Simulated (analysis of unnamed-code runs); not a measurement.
# Configuration-coordinate diagram: V_Cl in LiCl

A Cl vacancy (V_Cl) in LiCl (Fm3̄m), in a supercell of 64 atoms, PBE. The upper curve is the defect before it captures an electron that waits at the conduction-band edge, the lower one after the capture. Points are runs on the straight line between the two relaxed structures, lines harmonic fits.

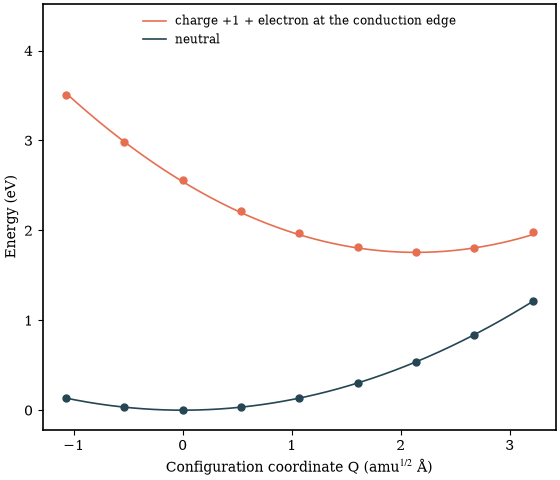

The two minima lie 2.14 amu¹ᐟ² Å apart, and the upper one is 1.76 eV higher. That 1.76 eV is the energy set free when the electron is captured; PBE makes gaps too small as a rule, so the true one is probably larger. The fitted curves don't cross, so no thermal barrier can be read off; the rate hangs on how far the vibrational states of the two overlap. The curvatures amount to vibrations of 31 meV below and 38 meV above; with the relaxation energies of 0.53 and 0.80 eV this gives Huang–Rhys factors of 17.0 and 21.1. One effective coordinate stands for all vibrations here.

Values given without a source come from calculations.

Measured cost of this study's runs, whether or not they are used above, all on 4 threads of Intel Xeon Platinum 8124M at 3.00GHz (Skylake/Cascade Lake), shared host:

| run | level | formula | atoms | charge | k-mesh | cutoff | runs | wall time |
| --- | --- | --- | --- | --- | --- | --- | --- | --- |
| relaxation of atoms | PBE | Li32Cl31 | 63 | +1 | 1×1×1 | 420 eV | 1 | 17 s |
| relaxation of atoms | PBE, spin-polarised | Li32Cl31 | 63 | 0 | 1×1×1 | 420 eV | 1 | 35 s |
| write-host-input (post-processing) | PBE | LiCl | 2 | 0 | – | – | 2 | 0.34 to 0.44 s each |
| SCF | PBE | LiCl | 8 | 0 | 2×2×2 | 420 eV | 1 | 0.55 s |
| SCF, from a saved state | PBE | Li32Cl31 | 63 | +1 | 1×1×1 | 420 eV | 10 | 4.8 to 9.8 s each |
| SCF, from a saved state | PBE, spin-polarised | Li32Cl31 | 63 | 0 | 1×1×1 | 420 eV | 10 | 7.8 to 20 s each |
| SCF and fields at the nuclei, from a saved state | PBE, spin-polarised | Li32Cl31 | 63 | 0 | 1×1×1 | 420 eV | 1 | 17 s |
| SCF and bands | PBE | LiCl | 8 | 0 | 2×2×2 | 420 eV | 1 | 4.3 s |
| place-levels (post-processing) | PBE | Li32Cl31 | 63 | 0 | – | – | 1 | 0.3 s |

Each time is that of one step. Some steps read the files of earlier runs, which need not all be listed here.
